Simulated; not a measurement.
# CH₆AlNO: single points with varied inputs

Aim: run CH₆AlNO under a spread of inputs, and see what each costs and gives.

The runs use an electronic-structure code, Gaussian basis; the settings change from run to run.

### Step 1. The relaxed structure

The geometry comes from an earlier relaxation with PBE0-D4 in a triple-zeta def2 set; it is a stationary point, not always the lowest conformer.

10 atoms, charge 0, spin multiplicity 1.

Atoms are counted from 1 here; the program's logs count them from 0.

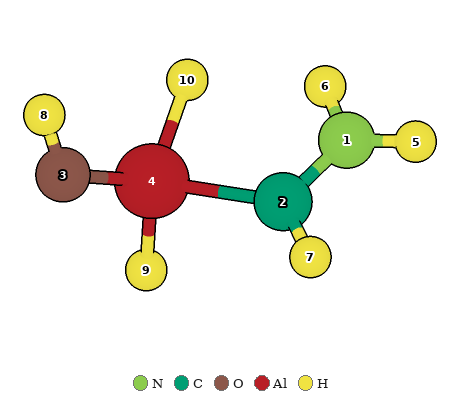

The structure; nitrogen green, carbon teal, oxygen brown, aluminium red, hydrogen yellow; atoms are numbered from 1 in the order of the file.

### Step 2. wB97X/def2-SVPD

Options: a grid of angular degree 47, the search for lower states set to full.

Input file in.yaml:

```yaml
crystal:
  periodic: [false, false, false]
  atoms:
    - {symbol: N, position_ang: [0.871830, -0.456939, -1.410161]}
    - {symbol: C, position_ang: [-0.198291, -0.691607, -0.736288]}
    - {symbol: O, position_ang: [-0.792540, -0.087789, 2.274947]}
    - {symbol: Al, position_ang: [-0.588757, 0.710092, 0.757067]}
    - {symbol: H, position_ang: [1.184307, -0.987816, -2.215397]}
    - {symbol: H, position_ang: [1.436135, 0.340193, -1.107615]}
    - {symbol: H, position_ang: [-0.754672, -1.556309, -1.108724]}
    - {symbol: H, position_ang: [-0.049217, -0.228771, 2.857036]}
    - {symbol: H, position_ang: [-1.882691, 1.463152, 0.187068]}
    - {symbol: H, position_ang: [0.856995, 1.444695, 0.505066]}
basis:
  gaussian: {orbitals: def2-SVPD, final_grid: {core_spheres: 20, valence_spheres: 16, degree: 47}}
hamiltonian: {xc: {name: wB97X}}
scf: {lower_state_search: full}
```

On the command line:

```console
$ dft run in.yaml --threads 2 --pin off --events-out ev --progress --plain --max-ram 4352MiB
```

Log:

```text
Functional definition: wB97X
  name "wB97X"
  cite "Chai & Head-Gordon, J. Chem. Phys. 128, 084106 (2008) doi:10.1063/1.2834918"
  cite "Becke, J. Chem. Phys. 107, 8554 (1997) doi:10.1063/1.475007"
  parameter omega = 0.3/bohr
  parameter cx = 0.157706
  parameter cx1 = 0.726479
  parameter cx2 = 1.04760
  parameter cx3 = -5.70635
  parameter cx4 = 13.2794
  parameter css1 = -4.33879
  parameter css2 = 18.2308
  parameter css3 = -31.7430
  parameter css4 = 17.2901
  parameter cos1 = 2.37031
  parameter cos2 = -11.3995
  parameter cos3 = 6.58405
  parameter cos4 = -3.78132
  # The coefficients of nought are those of the uniform gas.
  exchange = spin_sum(e_x_unif_sr(omega)*poly(b97_u_x, 1 - cx, cx1, cx2, cx3, cx4)) + cx*exact_x_sr(omega)
      + exact_x_lr(omega)
  correlation = spin_sum(e_c_pw_same_spin*poly(b97_u_same, 1, css1, css2, css3, css4))
      + integral(e_c_pw_opposite_spin*poly(b97_u_opposite, 1, cos1, cos2, cos3, cos4))
1151 factors; their error is unknown
491 factors; integrals over basis functions are off by at most 6.8e-6 eV
mean field evaluation 1: about -11256.7231 eV, gradient 5.5e1 eV
mean field evaluation 2: about -11254.9896 eV, gradient 6.5e1 eV
mean field evaluation 4: about -11262.3500 eV, gradient 1.8e0 eV
mean field evaluation 8: about -11262.3567 eV, gradient 2.6e-2 eV
mean field evaluation 16: about -11262.3594 eV, gradient 3.4e-5 eV
mean field -11262.35943942 eV, -413.8840754971 hartree, gradient 3.4e-5 eV, S^2 0.000000; 0 other end points of the search recorded, 0 dependent functions left out
reference -11262.35939631 eV, -413.8840739131 hartree; 20, 20 occupied and 115, 115 virtual orbitals, 1151 factors
Total energy: -11262.35939631 eV, -413.8840739131 hartree
```

It took 5.5 s on 2 threads of Arm Neoverse V1, shared host.

### Step 3. wB97X/def2-SVPD

Options: the search for lower states set to off.

in.yaml, as its differences from that of step 2:

```diff
@@ -14,4 +14,5 @@
 basis:
-  gaussian: {orbitals: def2-SVPD, final_grid: {core_spheres: 20, valence_spheres: 16, degree: 47}}
+  gaussian: {orbitals: def2-SVPD}
 hamiltonian: {xc: {name: wB97X}}
-scf: {lower_state_search: full}
+scf: {lower_state_search: off}
+output: {forces: true}
```

The command is unchanged.

Log:

```text
Functional definition: wB97X
  name "wB97X"
  cite "Chai & Head-Gordon, J. Chem. Phys. 128, 084106 (2008) doi:10.1063/1.2834918"
  cite "Becke, J. Chem. Phys. 107, 8554 (1997) doi:10.1063/1.475007"
  parameter omega = 0.3/bohr
  parameter cx = 0.157706
  parameter cx1 = 0.726479
  parameter cx2 = 1.04760
  parameter cx3 = -5.70635
  parameter cx4 = 13.2794
  parameter css1 = -4.33879
  parameter css2 = 18.2308
  parameter css3 = -31.7430
  parameter css4 = 17.2901
  parameter cos1 = 2.37031
  parameter cos2 = -11.3995
  parameter cos3 = 6.58405
  parameter cos4 = -3.78132
  # The coefficients of nought are those of the uniform gas.
  exchange = spin_sum(e_x_unif_sr(omega)*poly(b97_u_x, 1 - cx, cx1, cx2, cx3, cx4)) + cx*exact_x_sr(omega)
      + exact_x_lr(omega)
  correlation = spin_sum(e_c_pw_same_spin*poly(b97_u_same, 1, css1, css2, css3, css4))
      + integral(e_c_pw_opposite_spin*poly(b97_u_opposite, 1, cos1, cos2, cos3, cos4))
these checks for a lower state are left out or cut short: stability, starts, cluster_reference, orbital_swaps, neighbouring_geometries, increment
1151 factors; their error is unknown
491 factors; integrals over basis functions are off by at most 6.8e-6 eV
mean field evaluation 1: about -11256.7231 eV, gradient 5.5e1 eV
mean field evaluation 2: about -11254.9896 eV, gradient 6.5e1 eV
mean field evaluation 4: about -11262.3500 eV, gradient 1.8e0 eV
mean field evaluation 8: about -11262.3567 eV, gradient 2.6e-2 eV
mean field evaluation 16: about -11262.3594 eV, gradient 3.5e-5 eV
mean field -11262.35942973 eV, -413.8840751412 hartree, gradient 5.7e-6 eV, S^2 0.000000; 0 other end points of the search recorded, 0 dependent functions left out
the calculation of the forces begins
reference -11262.35938648 eV, -413.8840735518 hartree; 20, 20 occupied and 115, 115 virtual orbitals, 1151 factors
Total energy: -11262.35938648 eV, -413.8840735518 hartree
Atom 0 at     0.871830    -0.456939    -1.410161 Å, force     0.219056     0.083746    -0.128665 eV/Å
Atom 1 at    -0.198291    -0.691607    -0.736288 Å, force    -0.188500    -0.035247     0.165038 eV/Å
Atom 2 at    -0.792540    -0.087789     2.274947 Å, force     0.004677    -0.252287     0.484268 eV/Å
Atom 3 at    -0.588757     0.710092     0.757067 Å, force    -0.056634     0.435122    -0.536174 eV/Å
Atom 4 at     1.184307    -0.987816    -2.215397 Å, force     0.036677    -0.086322    -0.097263 eV/Å
Atom 5 at     1.436135     0.340193    -1.107615 Å, force     0.127312     0.098781    -0.003481 eV/Å
Atom 6 at    -0.754672    -1.556309    -1.108724 Å, force    -0.129364    -0.189023    -0.074067 eV/Å
Atom 7 at    -0.049217    -0.228771     2.857036 Å, force    -0.006119    -0.058681     0.131850 eV/Å
Atom 8 at    -1.882691     1.463152     0.187068 Å, force     0.013504     0.008338     0.026599 eV/Å
Atom 9 at     0.856995     1.444695     0.505066 Å, force    -0.020609    -0.004428     0.031895 eV/Å
Dipole moment:     0.835173    -0.730314    -1.083180 e Å
Checks for a lower state left out: stability, starts, cluster_reference, orbital_swaps, neighbouring_geometries, increment
```

Run time: 4.8 s. Hardware: 2 threads of Arm Neoverse V1, shared host.

Largest force 0.693 eV/Å, dipole 7.45 D.

### Step 4. rPW86-PBE/cc-pVTZ

Set apart from the defaults: density fitting with cc-pVTZ-jkfit, D3(BJ) with three-body dispersion, high accuracy, the search for lower states set to off.

in.yaml, as its differences from that of step 3:

```diff
@@ -14,5 +14,5 @@
 basis:
-  gaussian: {orbitals: def2-SVPD}
-hamiltonian: {xc: {name: wB97X}}
+  gaussian: {orbitals: cc-pVTZ, fitting: {mean_field: cc-pVTZ-jkfit}}
+hamiltonian: {xc: {name: rPW86-PBE}, dispersion: d3bjatm}
+accuracy: high
 scf: {lower_state_search: off}
-output: {forces: true}
```

The command is unchanged.

Log:

```text
Functional definition: rPW86-PBE
  name "rPW86-PBE"
  cite "Murray, Lee & Langreth, J. Chem. Theory Comput. 5, 2754 (2009) doi:10.1021/ct900365q"
  cite "Perdew, Burke & Ernzerhof, Phys. Rev. Lett. 77, 3865 (1996) doi:10.1103/PhysRevLett.77.3865"
  parent pbe
  exchange = rpw86_x
  correlation = pbe_c
these checks for a lower state are left out or cut short: stability, starts, cluster_reference, orbital_swaps, neighbouring_geometries, increment
538 factors; integrals over basis functions are off by at most 7.4e-1 eV
mean field evaluation 1: about -11274.5124 eV, gradient 8.7e1 eV
mean field evaluation 2: about -11148.9631 eV, gradient 2.0e2 eV
mean field evaluation 4: about -11287.1101 eV, gradient 1.8e1 eV
mean field evaluation 8: about -11287.8216 eV, gradient 2.4e-1 eV
mean field evaluation 16: about -11287.8214 eV, gradient 2.0e-5 eV
mean field -11287.82139278 eV, -414.8197850244 hartree, gradient 4.3e-8 eV, S^2 0.000000; 0 other end points of the search recorded, 0 dependent functions left out
reference -11287.82140798 eV, -414.8197855831 hartree; 20, 20 occupied and 188, 188 virtual orbitals, 538 factors
Total energy: -11287.98855785 eV, -414.8259282275 hartree
Checks for a lower state left out: stability, starts, cluster_reference, orbital_swaps, neighbouring_geometries, increment
```

Run time: 8 s. Hardware: 2 threads of Arm Neoverse V1, shared host.

### Step 5. B3LYP/cc-pVDZ

This run has finite nuclei, D3(BJ) with three-body dispersion.

in.yaml, as its differences from that of step 4:

```diff
@@ -14,5 +14,4 @@
 basis:
-  gaussian: {orbitals: cc-pVTZ, fitting: {mean_field: cc-pVTZ-jkfit}}
-hamiltonian: {xc: {name: rPW86-PBE}, dispersion: d3bjatm}
-accuracy: high
-scf: {lower_state_search: off}
+  gaussian: {orbitals: cc-pVDZ, nuclear_model: gaussian}
+hamiltonian: {xc: {name: B3LYP}, dispersion: d3bjatm}
+output: {forces: true}
```

Launched as before.

Log:

```text
Functional definition: B3LYP
  name "B3LYP"
  cite "Stephens, Devlin, Chabalowski & Frisch, J. Phys. Chem. 98, 11623 (1994) doi:10.1021/j100096a001"
  cite "Becke, Phys. Rev. A 38, 3098 (1988) doi:10.1103/PhysRevA.38.3098"
  cite "Lee, Yang & Parr, Phys. Rev. B 37, 785 (1988) doi:10.1103/PhysRevB.37.785"
  cite "Vosko, Wilk & Nusair, Can. J. Phys. 58, 1200 (1980) doi:10.1139/p80-159"
  parameter a0 = 0.2
  parameter ax = 0.72
  parameter ac = 0.81
  exchange = (1 - a0 - ax)*slater_x + ax*b88_x + a0*exact_x
  correlation = (1 - ac)*vwn_rpa_c + ac*lyp_c
833 factors; integrals over basis functions are off by at most 1.0e-3 eV
mean field evaluation 1: about -11261.5287 eV, gradient 6.4e1 eV
mean field evaluation 2: about -11240.2741 eV, gradient 1.2e2 eV
mean field evaluation 4: about -11269.1939 eV, gradient 6.2e0 eV
mean field evaluation 8: about -11269.4259 eV, gradient 1.0e0 eV
mean field evaluation 16: about -11269.4286 eV, gradient 7.2e-5 eV
mean field -11269.42855920 eV, -414.1438608577 hartree, gradient 7.2e-5 eV, S^2 0.000000; 0 other end points of the search recorded, 0 dependent functions left out
the calculation of the forces begins
reference -11269.42882757 eV, -414.1438707201 hartree; 20, 20 occupied and 70, 70 virtual orbitals, 833 factors
Total energy: -11269.72184415 eV, -414.1546388807 hartree
Atom 0 at     0.871830    -0.456939    -1.410161 Å, force     0.272064     0.023140    -0.198123 eV/Å
Atom 1 at    -0.198291    -0.691607    -0.736288 Å, force    -0.383444    -0.016157     0.321793 eV/Å
Atom 2 at    -0.792540    -0.087789     2.274947 Å, force    -0.459905    -0.313591     0.467436 eV/Å
Atom 3 at    -0.588757     0.710092     0.757067 Å, force     0.093841     0.501377    -0.574764 eV/Å
Atom 4 at     1.184307    -0.987816    -2.215397 Å, force     0.132461    -0.171086    -0.284514 eV/Å
Atom 5 at     1.436135     0.340193    -1.107615 Å, force     0.197295     0.262940     0.093626 eV/Å
Atom 6 at    -0.754672    -1.556309    -1.108724 Å, force    -0.173043    -0.258210    -0.110136 eV/Å
Atom 7 at    -0.049217    -0.228771     2.857036 Å, force     0.332596    -0.074073     0.291095 eV/Å
Atom 8 at    -1.882691     1.463152     0.187068 Å, force    -0.051789     0.010978     0.010274 eV/Å
Atom 9 at     0.856995     1.444695     0.505066 Å, force     0.039925     0.034682    -0.016687 eV/Å
Dipole moment:     0.827945    -0.732182    -1.026175 e Å
```

Run time: 1.9 s. Hardware: 2 threads of Arm Neoverse V1, shared host.

Largest force 0.768 eV/Å, dipole 7.24 D.

### Step 6. B3LYP/def2-TZVPD

This run has multiplicity 3, atoms shaken by 0.08 Å, density fitting with cc-pVTZ-jkfit, the search for lower states set to light.

Input file in.yaml:

```yaml
crystal:
  periodic: [false, false, false]
  atoms:
    - {symbol: N, position_ang: [0.849407, -0.492831, -1.411591]}
    - {symbol: C, position_ang: [-0.086599, -0.640247, -0.628087]}
    - {symbol: O, position_ang: [-0.772090, -0.031554, 2.371073]}
    - {symbol: Al, position_ang: [-0.638106, 0.733551, 0.713823]}
    - {symbol: H, position_ang: [1.198915, -0.859742, -2.283456]}
    - {symbol: H, position_ang: [1.471512, 0.168057, -1.250061]}
    - {symbol: H, position_ang: [-0.806064, -1.497555, -1.266985]}
    - {symbol: H, position_ang: [0.015548, -0.254553, 2.787319]}
    - {symbol: H, position_ang: [-1.906204, 1.595292, 0.201460]}
    - {symbol: H, position_ang: [0.878971, 1.421573, 0.651333]}
basis:
  gaussian: {orbitals: def2-TZVPD, fitting: {mean_field: cc-pVTZ-jkfit}}
magnetization: {spin_polarized: true, initial_magnetization: 2}
hamiltonian: {xc: {name: B3LYP}}
scf: {lower_state_search: light}
```

Same command.

Log:

```text
Functional definition: B3LYP
  name "B3LYP"
  cite "Stephens, Devlin, Chabalowski & Frisch, J. Phys. Chem. 98, 11623 (1994) doi:10.1021/j100096a001"
  cite "Becke, Phys. Rev. A 38, 3098 (1988) doi:10.1103/PhysRevA.38.3098"
  cite "Lee, Yang & Parr, Phys. Rev. B 37, 785 (1988) doi:10.1103/PhysRevB.37.785"
  cite "Vosko, Wilk & Nusair, Can. J. Phys. 58, 1200 (1980) doi:10.1139/p80-159"
  parameter a0 = 0.2
  parameter ax = 0.72
  parameter ac = 0.81
  exchange = (1 - a0 - ax)*slater_x + ax*b88_x + a0*exact_x
  correlation = (1 - ac)*vwn_rpa_c + ac*lyp_c
538 factors; integrals over basis functions are off by at most 7.0e-1 eV
mean field evaluation 1: about -11250.4453 eV, gradient 6.5e1 eV
mean field evaluation 2: about -11175.5836 eV, gradient 1.3e2 eV
mean field evaluation 4: about -11262.9846 eV, gradient 3.0e1 eV
mean field evaluation 8: about -11267.0203 eV, gradient 7.7e-1 eV
mean field evaluation 16: about -11267.0333 eV, gradient 8.4e-3 eV
mean field evaluation 32: about -11267.0107 eV, gradient 1.2e0 eV
mean field -11267.03330191 eV, -414.0558367757 hartree, gradient 4.6e-5 eV, S^2 2.011215; 3 other end points of the search recorded, 0 dependent functions left out
reference -11267.03362254 eV, -414.0558485586 hartree; 21, 19 occupied and 190, 192 virtual orbitals, 538 factors
Total energy: -11267.03362254 eV, -414.0558485586 hartree
```

Run time: 14 s. Hardware: 2 threads of Arm Neoverse V1, shared host.

⟨S²⟩ 2.011.

(Continued in part 2 of 2.)
